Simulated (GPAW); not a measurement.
**Energy-loss spectra of TiSe2 at finite momentum**

Wanted: the plasmon energy of TiSe2 and how it moves with q. The cell comes from an older database entry, whose edges can differ from later determinations, mostly by under a per cent.

Method: DFT, PBE, plane-wave PAW (GPAW data sets), scalar-relativistic, RPA, finite momentum transfer, in GPAW 26.7.0.

## Step 1: The starting structure

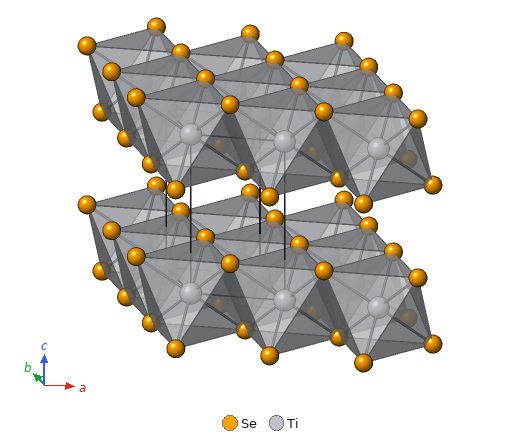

Start, viewed slightly off an axis; selenium orange, titanium light grey. 2×2×1 cells are drawn. Some periodic images of atoms are drawn too.

As a file:

```xyz
3
Lattice="3.5360 0.0000 0.0000 -1.7680 3.0623 0.0000 0.0000 0.0000 6.0040" Properties=species:S:1:pos:R:3 pbc="T T T"
Se    1.7680    1.0208    4.4718
Se    0.0000    2.0415    1.5322
Ti    0.0000    0.0000    0.0000
```

## Step 2: Bands for the response

The response needs many more empty bands than the density does.

This step: DFT, PBE, plane-wave PAW (GPAW data sets), scalar-relativistic, bands at fixed density (GPAW 26.7.0).

Contents of nscf.py:

```python
from ase.dft.bandgap import bandgap
from gpaw import GPAW, FermiDirac

calc = GPAW('gs.gpw').fixed_density(kpts={'size': (12, 12, 5), 'gamma': True}, nbands=66, convergence={'bands': 60},
                                    occupations=FermiDirac(0.05), txt='nscf.txt')
print('gap (eV)', bandgap(calc, output=None)[0])
print('direct gap (eV)', bandgap(calc, direct=True, output=None)[0])
print('top band over the Fermi level (eV)', min(calc.get_eigenvalues(kpt=k)[59] for k in range(len(calc.get_ibz_k_points()))) - calc.get_fermi_level())
calc.write('full.gpw', mode='all')
```

On the command line:

```console
> OMP_NUM_THREADS=1 python nscf.py
```

Numbers of over 12 decimals in the logs are rounded to 6 here.

Output:

```text
Diagonalizing LCAO Hamiltonian
Converting LCAO to pw mode
convergence criteria:
- Maximum integral of absolute [eigenst]ate change: 4e-08 eV^2 / valence electron
maximum number of iterations: 150

SCF iterations
|iter     |      energy | eigst |  dens |
|iter:   1||             | +3.76 |       |
|iter:   2||             | +2.52 |       |
|iter:   3||             | +1.29 |       |
[...]
|iter:  15||             | -7.05 |       |
|iter:  16||             | -7.37 |       |
|iter:  17||             | -7.64c|       |
SCF steps: 17
  __  _  _
 | _ |_)|_||  |
 |__||  | ||/\| - 26.7.0

Versions:
  Python: 3.12.14
  ASE:    3.29.0
  Numpy:  2.5.5
  Scipy:  1.18.1
  Libxc:  7.0.0

Input parameters:
  mode=PW(ecut=500.0),
  convergence={'bands': 60},
  gpts=array([20, 20, 32]),
  kpts=MonkhorstPack(size=(12, 12, 5), gamma=True),
  maxiter=150,
  nbands=66,
  occupations=Occupations(name='fermi-dirac', width=0.05, fixmagmom=False),
  parallel={},
  xc=XC(name='PBE')

--- standard output ---
gap (eV) 0.0
direct gap (eV) 0.0
top band over the Fermi level (eV) 35.262718
```

Wall time 3.4 min (1 thread of Arm Neoverse V1, shared host); peak memory 0.32 GiB.

## Step 3: Loss at finite momentum

The inverse dielectric function at finite momentum is what electrons and inelastic X-rays measure.

This step: DFT, PBE, plane-wave PAW (GPAW data sets), scalar-relativistic, RPA, finite momentum transfer (GPAW 26.7.0).

Contents of eels.py:

```python
import numpy as np
from gpaw.response.df import DielectricFunction

df = DielectricFunction('full.gpw', frequencies={'type': 'nonlinear', 'domega0': 0.03, 'omega2': 8},
                        ecut=50,
                        eta=0.15,
                        nbands=60,
                        txt='df.txt')
for i, q_c in enumerate([[0.0833333333, 0.0000000000, 0.0000000000], [0.1666666667, 0.0000000000, 0.0000000000], [0.2500000000, 0.0000000000, 0.0000000000], [0.3333333333, 0.0000000000, 0.0000000000], [0.4166666667, 0.0000000000, 0.0000000000]]):
    df.get_eels_spectrum(xc='RPA', q_c=np.array(q_c), filename=f'eels_{i}.csv')
```

On the command line:

```console
> OMP_NUM_THREADS=1 python eels.py
```

Output:

```text
Using integrator: PointIntegrator
NonLinearFrequencyDescriptor(from 0.000 to 99.342 eV, 540 points)
Nonperiodic BCs:  [False False False]
Using integrator: PointIntegrator
NonLinearFrequencyDescriptor(from 0.000 to 99.342 eV, 540 points)
Nonperiodic BCs:  [False False False]
Using integrator: PointIntegrator

Calculating chi0 body with:
    Ground state adapter containing:
    Number of spins: 1
    Number of kpoints: 720
    Number of irreducible kpoints: 81
    Number of completely occupied states: 9
    Number of partially occupied states: 15

    Linear response parametrization:
    q_c: [0.0833333333, 0.0, 0.0]
    Number of frequency points: 540
    Planewave cutoff: 50.0
    Number of bands: 60
    Number of planewaves: 45
    Broadening (eta): 0.15

Integrating chi0 body.

Symmetries of q_c:
    Direct symmetries (Uq -> q): 2
    Indirect symmetries (TUq -> q): 0
In total 2 allowed symmetries.

390 groups of equivalent kpoints. 45.833333% reduction.

Integral kind: spectral function
```

The job ended after 4.4 min (1 thread; peak memory 0.32 GiB).

This step gave:

- centre of weight of the strongest loss peak in the window: 20.43 eV

The momentum lies along (0.87, 0.50, 0.00); shown as far as the bands summed reach, 35 eV; sum at mesh points, not converged in k. Loss function −Im 1/ε(q,E) against energy loss; read off at these points:

| energy loss (eV) | q = 0.17 Å⁻¹ | q = 0.34 Å⁻¹ | q = 0.51 Å⁻¹ | q = 0.68 Å⁻¹ | q = 0.85 Å⁻¹ |
| --- | --- | --- | --- | --- | --- |
| 0.00 | 0 | 0 | 0 | 0 | 0 |
| 2.50 | 0.0973 | 0.0804 | 0.0549 | 0.0494 | 0.0427 |
| 5.00 | 0.144 | 0.145 | 0.139 | 0.128 | 0.120 |
| 6.82 | 0.449 | 0.374 | 0.310 | 0.256 | 0.241 |
| 7.50 | 0.298 | 0.329 | 0.378 | 0.356 | 0.273 |
| 10.00 | 0.307 | 0.280 | 0.231 | 0.227 | 0.221 |
| 12.50 | 0.483 | 0.453 | 0.392 | 0.349 | 0.319 |
| 15.00 | 0.716 | 0.649 | 0.645 | 0.594 | 0.538 |
| 17.50 | 1.29 | 1.24 | 1.13 | 0.955 | 0.821 |
| 19.69 | 2.40 | 2.22 | 1.87 | 1.50 | 1.08 |
| 20.00 | 2.56 | 2.17 | 1.95 | 1.56 | 1.13 |
| 21.35 | 2.25 | 2.14 | 1.99 | 1.73 | 1.44 |
| 22.50 | 1.70 | 1.78 | 1.86 | 1.86 | 1.58 |
| 25.00 | 0.800 | 0.855 | 0.975 | 1.20 | 1.35 |
| 27.50 | 0.416 | 0.446 | 0.521 | 0.631 | 0.788 |
| 30.00 | 0.296 | 0.313 | 0.345 | 0.369 | 0.428 |
| 32.50 | 0.194 | 0.192 | 0.201 | 0.220 | 0.260 |
| 35.00 | 0.173 | 0.162 | 0.158 | 0.164 | 0.183 |

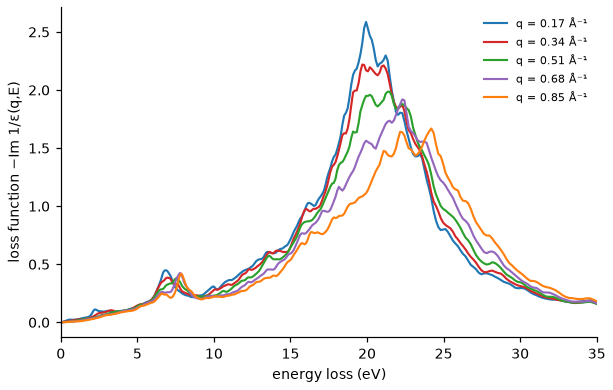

Loss function −Im 1/ε(q,E) against energy loss.

The loss function −Im 1/ε(q,E) (q = 0.17 Å⁻¹) has its highest peak at 19.9 eV.

## Step 4: What came out

```
centre of weight of the strongest loss peak in the window (loss at finite momentum, q = 0.17 per Å) : 20.4 eV
```

At q = 0.17 Å⁻¹ the loss function has distinct maxima near 6.8 eV and 19.9 eV. Loss at finite momentum: the centre of weight of the main loss peak, taken over the points above half height, moves from 20.4 eV at q = 0.17 Å⁻¹ to 21.8 eV at 0.68 Å⁻¹. Heights and fine structure depend on the k-mesh and the broadening typed. The window ends at 35 eV, and stronger loss can lie above it. 

[Machine, clock and banner lines and Python warnings are left out of the logs.]

[Logs are printed without paths, hosts, clocks, repeated set-up lines and the standing remarks that a program may print on its own settings, such as how far it seeks lower states.]

[Hosts, paths, dates, database ids (printed as entryN), source tags and the programs' standing remarks are cut or masked in the printed files.]
